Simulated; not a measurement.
# HfO2 (P2_1/c): the host for defect calculations, part 2 of 2

Before any defect goes in: HfO2 (P2_1/c) at rest, and how it screens a charge.

Plane-wave PAW DFT, PBEsol; relaxation of the host's cell and atoms; PAW set soft_1 (the session's first sound run).

So far. Step 3 (Dielectric tensors of the host): The principal values of the electronic dielectric tensor are 4.69, 5.07 and 5.10. The principal values of the static dielectric tensor are 14.94, 18.84 and 20.97.

### 4. Defect free supercell relaxed in its symmetry

This cell, the one that will hold the defects, is built from the relaxed host. Its coarser k-points can move the atoms a little, so it is relaxed from the symmetric sites, as the reference for the test of stability.

This step: plane-wave PAW DFT, PBEsol; relaxation of the defect-free supercell in its symmetry; PAW set soft_1.

System of this step: HfO2 (P2_1/c). The cell holds 96 atoms: 32 Hf and 64 O. Cell: a = 10.192 Å, b = 10.355 Å, c = 10.542 Å, α = 90.0°, β = 99.6°, γ = 90.0°.

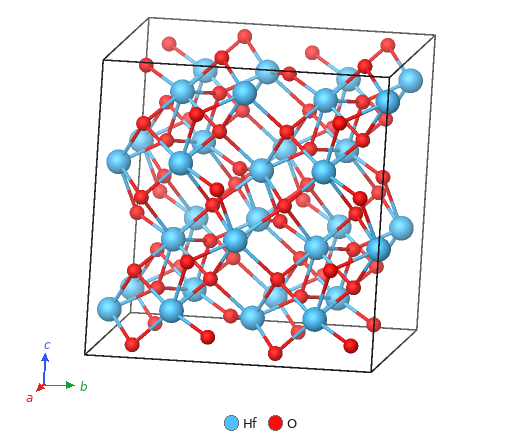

The cell of this step (hafnium blue, oxygen red).

pristine.symmetric/input.yaml reads:

```yaml
crystal:
  lattice:
    - [10.1921257932, 0.0, -0.0032999275]
    - [0.0, 10.3550596564, 0.0]
    - [-1.7563578074, 0.0, 10.3946748381]
  atoms:
    - { symbol: Hf, position: [0.1385773073, 0.2285109122, 0.354093505] }
    - { symbol: Hf, position: [0.3614226927, 0.4785109122, 0.395906495] }
    - { symbol: Hf, position: [0.3614226927, 0.2714890878, 0.145906495] }
    - { symbol: Hf, position: [0.1385773073, 0.0214890878, 0.104093505] }
    - { symbol: O, position: [0.2235658288, 0.3708982762, 0.4900108599] }
    - { symbol: O, position: [0.2764341712, 0.1208982762, 0.2599891401] }
    - { symbol: O, position: [0.2764341712, 0.1291017238, 0.0099891401] }
    - { symbol: O, position: [0.2235658288, 0.3791017238, 0.2400108599] }
    - { symbol: O, position: [0.035647448, 0.1687329154, 0.170391235] }
    - { symbol: O, position: [0.464352552, 0.4187329154, 0.079608765] }
    - { symbol: O, position: [0.464352552, 0.3312670846, 0.329608765] }
    - { symbol: O, position: [0.035647448, 0.0812670846, 0.420391235] }
    - { symbol: Hf, position: [0.1385773073, 0.2285109122, 0.854093505] }
    - { symbol: Hf, position: [0.3614226927, 0.4785109122, 0.895906495] }
    - { symbol: Hf, position: [0.3614226927, 0.2714890878, 0.645906495] }
    - { symbol: Hf, position: [0.1385773073, 0.0214890878, 0.604093505] }
    - { symbol: O, position: [0.2235658288, 0.3708982762, 0.9900108599] }
    - { symbol: O, position: [0.2764341712, 0.1208982762, 0.7599891401] }
    - { symbol: O, position: [0.2764341712, 0.1291017238, 0.5099891401] }
    - { symbol: O, position: [0.2235658288, 0.3791017238, 0.7400108599] }
    - { symbol: O, position: [0.035647448, 0.1687329154, 0.670391235] }
    - { symbol: O, position: [0.464352552, 0.4187329154, 0.579608765] }
    - { symbol: O, position: [0.464352552, 0.3312670846, 0.829608765] }
    - { symbol: O, position: [0.035647448, 0.0812670846, 0.920391235] }
    - { symbol: Hf, position: [0.1385773073, 0.7285109122, 0.354093505] }
    - { symbol: Hf, position: [0.3614226927, 0.9785109122, 0.395906495] }
    - { symbol: Hf, position: [0.3614226927, 0.7714890878, 0.145906495] }
    - { symbol: Hf, position: [0.1385773073, 0.5214890878, 0.104093505] }
    - { symbol: O, position: [0.2235658288, 0.8708982762, 0.4900108599] }
    - { symbol: O, position: [0.2764341712, 0.6208982762, 0.2599891401] }
[... 60 atom lines left out ...]
    - { symbol: O, position: [0.7764341712, 0.6291017238, 0.5099891401] }
    - { symbol: O, position: [0.7235658288, 0.8791017238, 0.7400108599] }
    - { symbol: O, position: [0.535647448, 0.6687329154, 0.670391235] }
    - { symbol: O, position: [0.964352552, 0.9187329154, 0.579608765] }
    - { symbol: O, position: [0.964352552, 0.8312670846, 0.829608765] }
    - { symbol: O, position: [0.535647448, 0.5812670846, 0.920391235] }
basis:
  ecutwfc: 420
  xc_grid: 2
hamiltonian:
  xc: pbesol
  pseudopotentials: { kind: paw, paw: { folder: soft_1 }, xc_functional: pbe }
kpoints:
  mp_grid: { grid: [1, 1, 1] }
scf:
  occupations: { method: fermi_dirac, width: 0.01 }
  max_iter: 100
  lower_state_search: "off"
output:
  forces: true
relax:
  f_tol: 0.015
  max_steps: 60
  escape_saddle: false
checkpoint:
  write: "../pristine.symmetric.run"
  compress: false
  write_wavefunctions: false
  write_every: 100000
```

Command:

```console
dft run input.yaml --threads 32 --pin off --max-ram 84787MiB --backend cuda --events-out ev --progress --plain --runs-dir out --max-vram 78GiB
```

Numbers of over 12 decimals in the logs are rounded to 6 here.

What it wrote:

```text
[...]
device memory: the entry about to start is reckoned to put 4.2 GiB on a device that reports 172.2 GiB free (of which the cap on the GPU budget leaves the run 78.0 GiB)
GPU FFT provider: cuFFT
GPU libraries: cuBLAS 13.8.1, cuFFT 12.4.0, cuSOLVER 12.3.2
GPU matrix products: emulated (plane waves: as basis.precision tells), large ones in fixed point in workspaces of 1.00 GiB
Crystal: 96 atoms, lattice volume = 1096.995 Å³
Basis set: ecut = 420 eV, 21487 PW (Γ), exchange–correlation on 144×144×144 points (8 copies of the dense FFT grid, shifted against one another)
Bands: 730, of which v1, the nominal top of the filled ones, is band 608 counted from 1 (607 counted from 0)
Symmetry: 32 space group operations
[...]
k-points: 1
[...]
GPU buffer pool allocated for 373248 grid points (all kernels)
GPU transforms: local potential and band sums: pruned to the plane-wave sphere, on 72×72×72
[...]
SCF iter   1: F=—  HF=-535257.853523 eV  |Δ(HF+E_count)|=         —  Δρ=9.32e-2  dr2=7.78e1  Hψ=2163
[...]
SCF iter  10: F=-535233.778018 eV  HF=-535233.778017 eV  |Δ(HF+E_count)|=   1.09e-5  Δρ=1.34e-5  dr2=2.13e-6  Hψ=3176
SCF 1 converged in 10 iterations: F = -535233.778018 eV  dr2 = 2.13e-6
[...]
relax step   1: F+E_penalty+E_count = -535233.77801815 eV  Δ(F+E_penalty+E_count) = +0.000e0 eV  max|allowed force component| = 1.112e-2 eV/Å  Δτ_max = 0.0000 Å  (10 SCF iters, dr2 threshold 5.63e-6 eV, accepted)
[...]
SCF iter   4: F=-535233.778019 eV  HF=-535233.778019 eV  |Δ(HF+E_count)|=   1.71e-7  Δρ=1.51e-6  dr2=2.34e-8  Hψ=3116
SCF 2 converged in 4 iterations: F = -535233.778019 eV  dr2 = 2.34e-8
relax step   2: F+E_penalty+E_count = -535233.77801892 eV  Δ(F+E_penalty+E_count) = -7.723e-7 eV  max|allowed force component| = 1.111e-2 eV/Å  Δτ_max = 0.0000 Å  (4 SCF iters, accepted)
SCF converged after 4 iterations
Free energy (F): -535233.778019 eV
[...]
Internal energy: -535233.778019 eV  (E = F + TS)
E sigma→0 (E₀):  -535233.778019 eV
Fermi energy:    14.982624 eV
[...]
--- Forces (eV/Å), atoms counted from 1 ---
  atom   1  Hf    -0.01020790    -0.00853984    -0.00834641
  atom   2  Hf     0.01020790    -0.00853984     0.00834641
  atom   3  Hf     0.01020790     0.00853984     0.00834641
  atom   4  Hf    -0.01020790     0.00853984    -0.00834641
  atom   5  O     -0.00879379    -0.00193394    -0.00145011
  atom   6  O      0.00879379    -0.00193394     0.00145011
  [... 90 more lines of this table ...]
  max |Σ_I F_I| component: 2.78e-17 eV/Å
--- Relaxed structure (2 steps of the walk, 2 accepted, 0 SCFs on fresh bases) ---
  F+E_penalty+E_count = -535233.77801892 eV   max|allowed force component| = 1.111e-2 eV/Å
  atoms:
    - { symbol: Hf, position: [0.1385773073, 0.228511, 0.354093505] }
    - { symbol: Hf, position: [0.361423, 0.478511, 0.395906] }
    - { symbol: Hf, position: [0.3614226927, 0.2714890878, 0.145906495] }
    - { symbol: Hf, position: [0.1385773073, 0.0214890878, 0.104094] }
    - { symbol: O, position: [0.223566, 0.3708982762, 0.4900108599] }
    - { symbol: O, position: [0.2764341712, 0.1208982762, 0.2599891401] }
  [... 90 more lines of this table ...]
```

Elapsed: 2.1 s, on 1 × NVIDIA GB200 with 32 threads of Arm Neoverse V2, shared host; peak memory 1.1 GiB; 5.6 s of CPU time.

No atom moved by 0.005 Å in the relaxation.

### 5. Defect free supercell relaxed from displaced atoms

This step: plane-wave PAW DFT, PBEsol; relaxation of the defect-free supercell from random displacements, a test of the host's stability; PAW set soft_1.

pristine.rattled/input.yaml, as its differences from pristine.symmetric/input.yaml of step 4:

```diff
@@ -59,6 +59,6 @@
   f_tol: 0.015
-  max_steps: 60
-  escape_saddle: false
+  max_steps: 120
+  random_displacement: { amplitude: 0.06, seed: 4438 }
 checkpoint:
-  write: "../pristine.symmetric.run"
+  write: "../pristine.rattled.run"
   compress: false
```

What it wrote:

```text
[...]
Crystal: 96 atoms, lattice volume = 1096.995 Å³
Basis set: ecut = 420 eV, 21487 PW (Γ), exchange–correlation on 144×144×144 points (8 copies of the dense FFT grid, shifted against one another)
Bands: 730, of which v1, the nominal top of the filled ones, is band 608 counted from 1 (607 counted from 0)
Symmetry: 1 space group operations
k-points: 1
[...]
SCF iter   1: F=—  HF=-535255.451427 eV  |Δ(HF+E_count)|=         —  Δρ=9.34e-2  dr2=7.84e1  Hψ=2174
[...]
SCF iter   2: F=—  HF=-535237.389912 eV  |Δ(HF+E_count)|=    1.81e1  Δρ=4.19e-2  dr2=1.81e1  Hψ=1420
[...]
SCF iter  11: F=-535231.098056 eV  HF=-535231.098057 eV  |Δ(HF+E_count)|=   6.24e-6  Δρ=1.57e-5  dr2=2.38e-6  Hψ=3420
SCF 1 converged in 11 iterations: F = -535231.098056 eV  dr2 = 2.38e-6
[...]
relax step   1: F+E_penalty+E_count = -535231.09805606 eV  Δ(F+E_penalty+E_count) = +0.000e0 eV  max|allowed force component| = 2.032e0 eV/Å  Δτ_max = 0.0000 Å  (11 SCF iters, dr2 threshold 5.63e-6 eV, accepted)
[...]
relax step   2: F+E_penalty+E_count = -535232.85245895 eV  Δ(F+E_penalty+E_count) = -1.754e0 eV  max|allowed force component| = 1.085e0 eV/Å  Δτ_max = 0.1318 Å  (7 SCF iters, dr2 threshold 1.00e-4 eV, accepted)
relax step   3: F+E_penalty+E_count = -535233.77516891 eV  Δ(F+E_penalty+E_count) = -9.227e-1 eV  max|allowed force component| = 3.055e-2 eV/Å  Δτ_max = 0.0841 Å  (6 SCF iters, dr2 threshold 7.35e-5 eV, accepted)
relax step   4: F+E_penalty+E_count = -535233.77521062 eV  Δ(F+E_penalty+E_count) = -4.171e-5 eV  max|allowed force component| = 2.900e-2 eV/Å  Δτ_max = 0.0000 Å  (6 SCF iters, accepted)
[...]
SCF iter   1: F=—  HF=-535233.770411 eV  |Δ(HF+E_count)|=         —  Δρ=7.82e-4  dr2=3.18e-3  Hψ=1325
[...]
SCF iter   2: F=—  HF=-535233.770261 eV  |Δ(HF+E_count)|=   1.51e-4  Δρ=4.30e-4  dr2=9.98e-4  Hψ=840
[...]
SCF iter   7: F=-535233.778607 eV  HF=-535233.778607 eV  |Δ(HF+E_count)|=   2.58e-7  Δρ=1.88e-6  dr2=3.59e-8  Hψ=3568
SCF 5 converged in 7 iterations: F = -535233.778607 eV  dr2 = 3.59e-8
[...]
relax step   5: F+E_penalty+E_count = -535233.77860700 eV  Δ(F+E_penalty+E_count) = -3.396e-3 eV  max|allowed force component| = 3.241e-3 eV/Å  Δτ_max = 0.0132 Å  (7 SCF iters, accepted)
SCF converged after 7 iterations
Free energy (F): -535233.778607 eV
[...]
Internal energy: -535233.778607 eV  (E = F + TS)
E sigma→0 (E₀):  -535233.778607 eV
Fermi energy:    14.980566 eV
[...]
--- Forces (eV/Å), atoms counted from 1 ---
  atom   1  Hf     0.00011481     0.00069936     0.00006917
  atom   2  Hf    -0.00012988    -0.00098016    -0.00042492
  atom   3  Hf     0.00061308    -0.00068765    -0.00011143
  atom   4  Hf    -0.00045478    -0.00126551    -0.00024805
  atom   5  O      0.00059724     0.00070101    -0.00011990
  atom   6  O      0.00023417     0.00094569     0.00044025
  [... 90 more lines of this table ...]
  max |Σ_I F_I| component: 2.66e-4 eV/Å
--- Relaxed structure (5 steps of the walk, 5 accepted, 0 SCFs on fresh bases) ---
  F+E_penalty+E_count = -535233.77860700 eV   max|allowed force component| = 3.241e-3 eV/Å
  atoms:
    - { symbol: Hf, position: [0.138451, 0.228824, 0.353841] }
    - { symbol: Hf, position: [0.361328, 0.478828, 0.395711] }
    - { symbol: Hf, position: [0.361326, 0.271969, 0.145711] }
    - { symbol: Hf, position: [0.138456, 0.021971, 0.103840] }
    - { symbol: O, position: [0.223351, 0.371284, 0.489767] }
    - { symbol: O, position: [0.276426, 0.121279, 0.259782] }
  [... 90 more lines of this table ...]
```

It took 4.5 s on 1 × NVIDIA GB200 with 32 threads; peak memory 1.1 GiB; 14 s of CPU time.

Step by step:

| step | energy less that of the first step (eV) | largest force component (eV/Å) |
| --- | --- | --- |
| 1 | 0.0000 | 2.0322 |
| 2 | -1.7544 | 1.0848 |
| 3 | -2.6771 | 0.0305 |
| 4 | -2.6772 | 0.0290 |
| 5 | -2.6806 | 0.0032 |

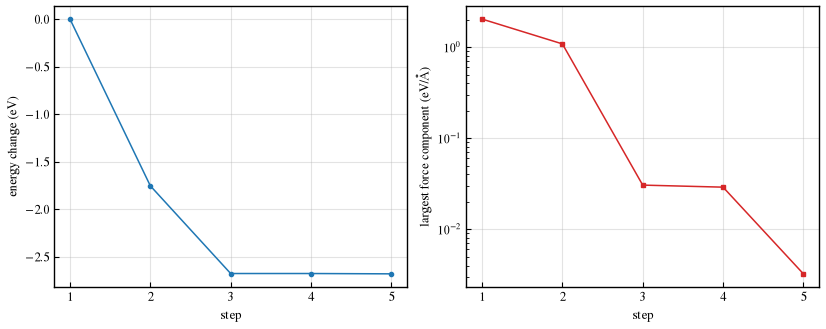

Energy and largest force along the relaxation.

The relaxation ends 28 meV an atom lower than the displaced start, with a largest force component of 0.0032 eV/Å.

### 6. Host on a dense mesh

This step: plane-wave PAW DFT, PBEsol; single point of the defect-free host, a test of the k-point sampling; PAW set soft_1.

System of this step: HfO2 (P2_1/c). Symmetry: P2_1/c, No. 14, monoclinic system. Conventional cell: a = 5.096 Å, b = 5.178 Å, c = 5.271 Å, α = 90.00°, β = 99.61°, γ = 90.00°. Hf has 7 O at 2.04 to 2.23 Å nearest. O has 4 Hf at 2.14 to 2.23 Å nearest. Nearest to O lie 3 Hf at 2.04 to 2.13 Å. Farther neighbours and most contacts between anions are not listed.

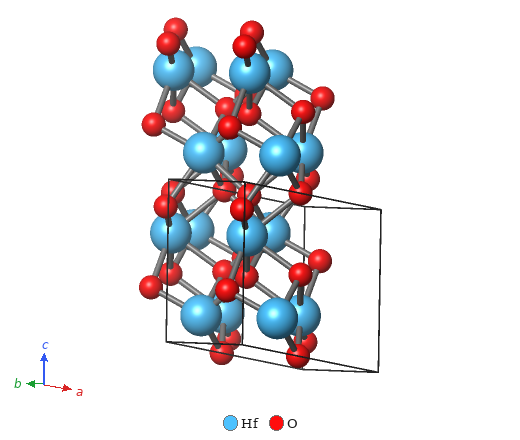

The cell of this step (hafnium blue, oxygen red). 1×2×2 cells are drawn.

dense/input.yaml reads:

```yaml
crystal:
  lattice:
    - [5.0960628966, 0.0, -0.0016499638]
    - [0.0, 5.1775298282, 0.0]
    - [-0.8781789037, 0.0, 5.197337419]
  atoms:
    - { symbol: Hf, position: [0.2771546146, 0.4570218243, 0.70818701] }
    - { symbol: Hf, position: [0.7228453854, 0.9570218243, 0.79181299] }
    - { symbol: Hf, position: [0.7228453854, 0.5429781757, 0.29181299] }
    - { symbol: Hf, position: [0.2771546146, 0.0429781757, 0.20818701] }
    - { symbol: O, position: [0.4471316577, 0.7417965525, 0.9800217198] }
    - { symbol: O, position: [0.5528683423, 0.2417965525, 0.5199782802] }
    - { symbol: O, position: [0.5528683423, 0.2582034475, 0.0199782802] }
    - { symbol: O, position: [0.4471316577, 0.7582034475, 0.4800217198] }
    - { symbol: O, position: [0.0712948959, 0.3374658308, 0.3407824699] }
    - { symbol: O, position: [0.9287051041, 0.8374658308, 0.1592175301] }
    - { symbol: O, position: [0.9287051041, 0.6625341692, 0.6592175301] }
    - { symbol: O, position: [0.0712948959, 0.1625341692, 0.8407824699] }
basis:
  ecutwfc: 420
  xc_grid: 2
hamiltonian:
  xc: pbesol
  pseudopotentials: { kind: paw, paw: { folder: soft_1 }, xc_functional: pbe }
kpoints:
  mp_grid: { grid: [6, 6, 6] }
scf:
  occupations: { method: fermi_dirac, width: 0.01 }
  max_iter: 100
  lower_state_search: "off"
checkpoint:
  write: "../dense.run"
  compress: false
  write_wavefunctions: false
  write_every: 100000
```

What it wrote:

```text
[...]
GPU FFT provider: cuFFT
GPU libraries: cuBLAS 13.8.1, cuFFT 12.4.0, cuSOLVER 12.3.2
[...]
Crystal: 12 atoms, lattice volume = 137.124 Å³
Basis set: ecut = 420 eV, 2689 PW (Γ), exchange–correlation on 72×72×72 points (8 copies of the dense FFT grid, shifted against one another)
Bands: 88, of which v1, the nominal top of the filled ones, is band 76 counted from 1 (75 counted from 0)
Symmetry: 4 space group operations
[...]
k-points: 80 of 216
[...]
GPU buffer pool allocated for 46656 grid points (all kernels)
[...]
SCF iter   1: F=—  HF=-66907.277840 eV  |Δ(HF+E_count)|=         —  Δρ=9.33e-2  dr2=9.75e0  Hψ=21800
[...]
SCF iter  11: F=-66904.260422 eV  HF=-66904.260422 eV  |Δ(HF+E_count)|=   1.75e-7  Δρ=3.89e-6  dr2=2.11e-8  Hψ=20073
SCF 1 converged in 11 iterations: F = -66904.260422 eV  dr2 = 2.11e-8
[...]
SCF converged after 11 iterations
Free energy (F): -66904.260422 eV
[...]
Internal energy: -66904.260422 eV  (E = F + TS)
E sigma→0 (E₀):  -66904.260422 eV
Fermi energy:    14.981107 eV
[...]
```

It took 1.7 s on 1 × NVIDIA GB200 with 32 threads; peak memory 0.92 GiB; 4.8 s of CPU time.

### 7. Defect free supercell at the zone centre

The supercell is run at the zone centre, to see how far that sampling misses the dense mesh.

System of this step: HfO2 (P2_1/c). The cell holds 96 atoms: 32 Hf and 64 O. Cell: a = 10.192 Å, b = 10.355 Å, c = 10.542 Å, α = 90.0°, β = 99.6°, γ = 90.0°.

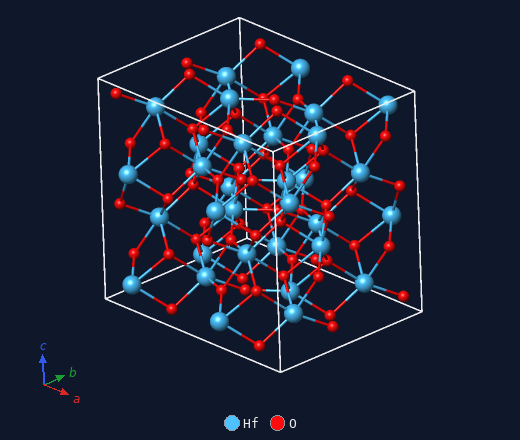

The cell of this step (hafnium blue, oxygen red).

pristine.sampling_gamma/input.yaml, as its differences from pristine.rattled/input.yaml of step 5:

```diff
@@ -55,10 +55,4 @@
   lower_state_search: "off"
-output:
-  forces: true
-relax:
-  f_tol: 0.015
-  max_steps: 120
-  random_displacement: { amplitude: 0.06, seed: 4438 }
 checkpoint:
-  write: "../pristine.rattled.run"
+  write: "../pristine.sampling_gamma.run"
   compress: false
```

What it wrote:

```text
[...]
GPU FFT provider: cuFFT
GPU libraries: cuBLAS 13.8.1, cuFFT 12.4.0, cuSOLVER 12.3.2
[...]
Crystal: 96 atoms, lattice volume = 1096.995 Å³
Basis set: ecut = 420 eV, 21487 PW (Γ), exchange–correlation on 144×144×144 points (8 copies of the dense FFT grid, shifted against one another)
Bands: 704, of which v1, the nominal top of the filled ones, is band 608 counted from 1 (607 counted from 0)
Symmetry: 32 space group operations
[...]
k-points: 1
[...]
GPU buffer pool allocated for 373248 grid points (all kernels)
[...]
SCF iter   1: F=—  HF=-535257.859405 eV  |Δ(HF+E_count)|=         —  Δρ=9.32e-2  dr2=7.78e1  Hψ=2137
[...]
SCF iter  12: F=-535233.778019 eV  HF=-535233.778019 eV  |Δ(HF+E_count)|=   1.15e-7  Δρ=1.51e-6  dr2=1.77e-8  Hψ=2002
SCF 1 converged in 12 iterations: F = -535233.778019 eV  dr2 = 1.77e-8
[...]
SCF converged after 12 iterations
Free energy (F): -535233.778019 eV
[...]
Internal energy: -535233.778019 eV  (E = F + TS)
E sigma→0 (E₀):  -535233.778019 eV
Fermi energy:    14.982628 eV
[...]
```

Elapsed: 1.5 s, on 1 × NVIDIA GB200 with 32 threads; peak memory 1.1 GiB; 3.8 s of CPU time.

### 8. Results

```yaml
primitive_cell_vectors_lengths: 5.096, 5.178, 5.271 Å
electronic_dielectric_constant: principal values (4.69, 5.07, 5.10)
static_dielectric_constant: principal values (14.94, 18.84, 20.97)
gap_on_the_k_mesh_of_the_response_run_pbesol: 4.03 eV
supercell_relaxed_in_its_symmetry_less_the_displaced_and_relaxed_one: 0.001 eV
energy_an_atom_at_the_zone_centre_alone_less_that_on_the_dense_mesh: 0.003 eV
```

What this shows: Step 5: The energy fell by 2.681 eV from the randomly displaced start; the atoms end within 0.005 Å of the sites as typed, once the mean shift is taken out. The displaced cell ends within 0.01 eV of the symmetric one relaxed in its symmetry, so no lower structure shows in this supercell. The k-mesh can miss the band edges, so this gap is an upper bound at this level. All at zero temperature.

[Logs are printed without paths, hosts, clocks, repeated set-up lines and the standing remarks that a program may print on its own settings, such as how far it seeks lower states.]

[Hosts, paths, dates, database ids (printed as entryN), source tags and the programs' standing remarks are cut or masked in the printed files.]

[Runs of the host that timed out are not shown.]

[For some hosts the program warned that the k-mesh of the response run may be too coarse for force constants and the static dielectric constant; such warnings are not always shown.]
